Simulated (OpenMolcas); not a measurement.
Multiconfigurational calculation for Ti³⁺

System: Ti³⁺, among 6 point charges of −1.76 e at 1.8 Å, tetragonal octahedron (D4h), axial distortion 0.98, whose field is part of the energies.
Method: state-averaged CASSCF, active space 1 electron in the shell 3d, basis ANO-RCC-VDZP, DKH2 scalar Hamiltonian, spin-orbit coupling by RASSI with atomic mean-field integrals (OpenMolcas).

### Log (extracts)
```
--- SEWARD ---
Basis set label: TI.ANO-RCC...5S4P2D1F.

      Electronic valence basis set:
      ------------------
      Associated Effective Charge  22.000000 au
      Associated Actual Charge     22.000000 au
      Nuclear Model: Point charge

      Shell  nPrim  nBasis  Cartesian Spherical Contaminant
         s      21       5        X
         p      15       4        X
         d      10       2                 X
         f       6       1                 X
                  Relativistic Douglas-Kroll-Hess integrals:
                    - DKH order of Hamiltonian: 2
                    - DKH order of Properties : 0
                  Atomic mean-field integrals
--- RASSCF ---
Wave function specifications:
      -----------------------------

      Number of closed shell electrons          18
      Number of electrons in active shells       1
      Max number of holes in RAS1 space          0
      Max nr of electrons in RAS3 space          0
      Number of inactive orbitals                9
      Number of active orbitals                  5
      Number of secondary orbitals              20
      Spin quantum number                      0.5
      State symmetry                             1
Orbital specifications:
      -----------------------

      Symmetry species                           1   2
                                                ag  au
      Frozen orbitals                            0   0
      Inactive orbitals                          3   6
      Active orbitals                            5   0
      RAS1 orbitals                              0   0
      RAS2 orbitals                              5   0
      RAS3 orbitals                              0   0
      Secondary orbitals                         7  13
      Deleted orbitals                           0   0
      Number of basis functions                 15  19
      Number of CSFs                             5
      Number of root(s) required                 5
      Iter CI   SX   CI       RASSCF       Energy    max ROT     max BLB   max BLB  Level Ln srch  Step   QN
          iter iter root      energy       change     param      element    value   shift minimum  type update
 Nr of preliminary CI iterations:   1
        1   1    6    0  -860.39705705    0.00E+00  -2.82E-01*   6  12 2 -2.42E-01*  0.06   0.00    SX    NO
        2   1    6    0  -860.46019811   -6.31E-02*  7.70E-02    5  11 2  7.82E-02*  0.20   0.00    SX    NO
        3   1    6    0  -860.46379651   -3.60E-03* -2.93E-02    6  12 2 -1.68E-02*  0.13   0.00    SX    NO
        4   1    5    0  -860.46410581   -3.09E-04*  9.60E-03    5  11 2  6.64E-03*  0.15   0.00    SX    NO
        5   1    5    0  -860.46414108   -3.53E-05* -2.43E-03    6  12 2 -2.05E-03*  0.15   0.75    QN   YES
        6   1    4    0  -860.46414543   -4.35E-06* -2.03E-05    6   9 2  3.35E-05   0.15   1.01    QN   YES
        7   1    3    0  -860.46414543   -9.56E-10   1.67E-06    6   9 2  5.81E-06   0.15   1.15    QN   YES
      Convergence after  7 iterations
        8   1    3    0  -860.46414543   -2.65E-11   1.67E-06    6   9 2  2.53E-07   0.15   1.15    QN   YES
      Natural orbitals and occupation numbers for root  1
      sym 1:   1.000000   0.000000   0.000000   0.000000   0.000000
      Natural orbitals and occupation numbers for root  2
      sym 1:   0.000000   1.000000   0.000000  -0.000000   0.000000
      Natural orbitals and occupation numbers for root  3
      sym 1:   0.000000   0.000000   0.000000   1.000000  -0.000000
::    RASSCF root number  1 Total energy:   -860.48745302
::    RASSCF root number  2 Total energy:   -860.48437046
::    RASSCF root number  3 Total energy:   -860.48437046
::    RASSCF root number  4 Total energy:   -860.43545147
::    RASSCF root number  5 Total energy:   -860.42908174
--- RASSI ---
SPIN-FREE ENERGIES:
  (Shifted by EMIN (a.u.) =       -860.4874530214)

 SF State       Relative EMIN(au)   Rel lowest level(eV)    D:o, cm**(-1)      L_eff

     1             0.0000000000        0.0000000000              0.0000         2.0
     2             0.0030825597        0.0838807228            676.5437         2.0
     3             0.0030825597        0.0838807228            676.5437         2.0
     4             0.0520015499        1.4150342606          11413.0210         2.0
     5             0.0583712845        1.5883635683          12811.0161         2.0
     Dipole printing threshold changed to   1.00000000E+00
Eigenvalues of complex Hamiltonian:
   -----------------------------------
  (Shifted by EMIN (a.u.) =       -860.4874530214)

 SO State       Relative EMIN(au)   Rel lowest level(eV)    D:o, cm**(-1)     J-value

     1            -0.0000647916        0.0000000000              0.0000         1.1
     2            -0.0000647916        0.0000000000              0.0000         1.1
     3             0.0027627743        0.0769419881            620.5790         1.9
     4             0.0027627743        0.0769419881            620.5790         1.9
     5             0.0034420706        0.0954265824            769.6673         1.9
     6             0.0034420706        0.0954265824            769.6673         1.9
     7             0.0520145454        1.4171509552          11430.0933         1.2
     8             0.0520145454        1.4171509552          11430.0933         1.2
     9             0.0583833550        1.5904550921          12827.8854         2.1
    10             0.0583833550        1.5904550921          12827.8854         2.1
Weights of the five most important spin-orbit-free states for each spin-orbit state.

 SO State  Total energy (au)           Spin-free states, spin, and weights
 -------------------------------------------------------------------------------------------------------
    1        -0.000065       1 0.5  0.9838    3 0.5  0.0080    2 0.5  0.0080    4 0.5  0.0002    5 0.5  0.0000
    2        -0.000065       1 0.5  0.9838    3 0.5  0.0080    2 0.5  0.0080    4 0.5  0.0002    5 0.5  0.0000
    3         0.002763       2 0.5  0.4999    3 0.5  0.4999    5 0.5  0.0002    1 0.5  0.0000    4 0.5  0.0000
    4         0.002763       2 0.5  0.4999    3 0.5  0.4999    5 0.5  0.0002    1 0.5  0.0000    4 0.5  0.0000
    5         0.003442       3 0.5  0.4919    2 0.5  0.4919    1 0.5  0.0161    4 0.5  0.0001    5 0.5  0.0000
    6         0.003442       3 0.5  0.4919    2 0.5  0.4919    1 0.5  0.0161    4 0.5  0.0001    5 0.5  0.0000
    7         0.052015       4 0.5  0.9997    1 0.5  0.0002    2 0.5  0.0000    3 0.5  0.0000    5 0.5  0.0000
    8         0.052015       4 0.5  0.9997    1 0.5  0.0002    2 0.5  0.0000    3 0.5  0.0000    5 0.5  0.0000
    9         0.058383       5 0.5  0.9998    2 0.5  0.0001    3 0.5  0.0001    1 0.5  0.0000    4 0.5  0.0000
   10         0.058383       5 0.5  0.9998    3 0.5  0.0001    2 0.5  0.0001    1 0.5  0.0000    4 0.5  0.0000
 -------------------------------------------------------------------------------------------------------
```

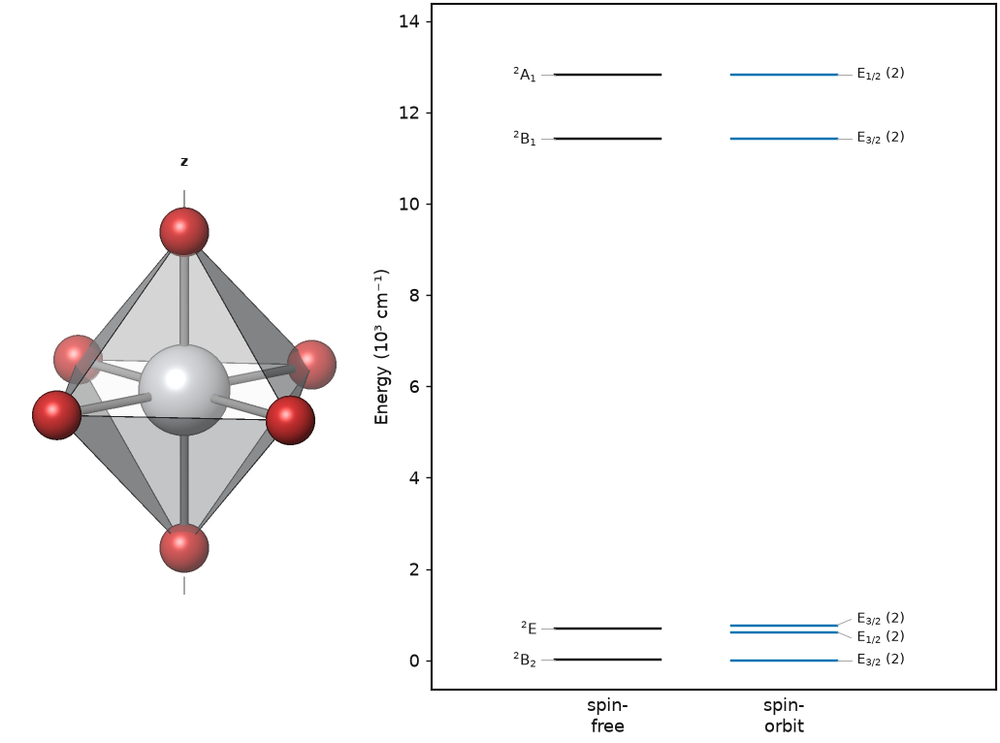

Fig. 1: Ti³⁺ (3d) among 6 point charges of −1.76 e at 1.8 Å, arranged as: tetragonal octahedron (D4h), axial distortion 0.98, with its levels. Labels give the representation in O, Td, D4 or D3 as the site allows (double group for half-integer spin) where it could be assigned and, in brackets, the degeneracy; spin-free states, where drawn, share the zero of the spin-orbit levels. The ground level is E₃/₂, a Kramers doublet, 100 % from states of spin multiplicity 2. Its principal g values are 1.62, 1.62 and 1.80. The next level lies at 621 cm⁻¹ (E₁/₂). The lowest spin-free state is ²B₂, from the free-ion D term; of the same spin there follow at 677 cm⁻¹ (²E), 11,400 cm⁻¹ (²B₁) and 12,800 cm⁻¹ (²A₁) above it.

### Input file
```
&GATEWAY
Coord
1

Ti 0.0 0.0 0.0
Basis=ANO-RCC-VDZP
Group=XYZ
NoMove
AngMom=0.0 0.0 0.0
AMFI
XField
3 Angstrom 0
1.800000 0.000000 0.000000 -1.760000
0.000000 1.800000 0.000000 -1.760000
0.000000 0.000000 1.764000 -1.760000
&SEWARD
&RASSCF
FileOrb=start.orb
Symmetry=1
Spin=2
nActEl=1 0 0
Inactive=3 6
Ras2=5 0
CIRoot=5 5 1
SDav=5
CIMx=300
Iter=120 100
PrWF=0.3
OrbListing=Nothing
MaxOrb=0
SupSym
1
10 4 5 6 7 8 11 12 13 14 15
0
>>> COPY $Project.JobIph JOB001
&RASSI
NrOfJobIphs=1 5
1 2 3 4 5
IphNames
JOB001
EJob
SpinOrbit
DIPRint=1.0
SOCoupling=1000.0
Subsets=2
Property=9
'ANGMOM' 1 'ANGMOM' 2 'ANGMOM' 3 'MLTPL  1' 1 'MLTPL  1' 2 'MLTPL  1' 3
'AMFI' 1 'AMFI' 2 'AMFI' 3
SOProperty=3
'ANGMOM' 1 'ANGMOM' 2 'ANGMOM' 3
```

The file start.orb holds starting orbitals from an earlier step. A driver script formed the levels outside the program, from RASSI's spin-orbit matrix and the active-space energies, averaged over the components of each term or state.

Run as:
```bash
OMP_NUM_THREADS=1 MOLCAS_MEM=1689 MOLCAS_PROJECT=a pymolcas a.inp > a.log  # once for each step of the input, in one work folder
```

### Key numbers

- outcome: converged
- energy of the lowest spin-free term: −860.48745 hartree
- energy of the lowest spin-orbit level: −860.48752 hartree
- largest spread among components of a term: 0.0 cm⁻¹
- hardware: 1 thread of Arm Neoverse V2, 24 GiB of memory available, shared host
- wall time: 1.4 s

### Notes

To bear in mind: point charges lack covalency, field too small at true ligand charges.
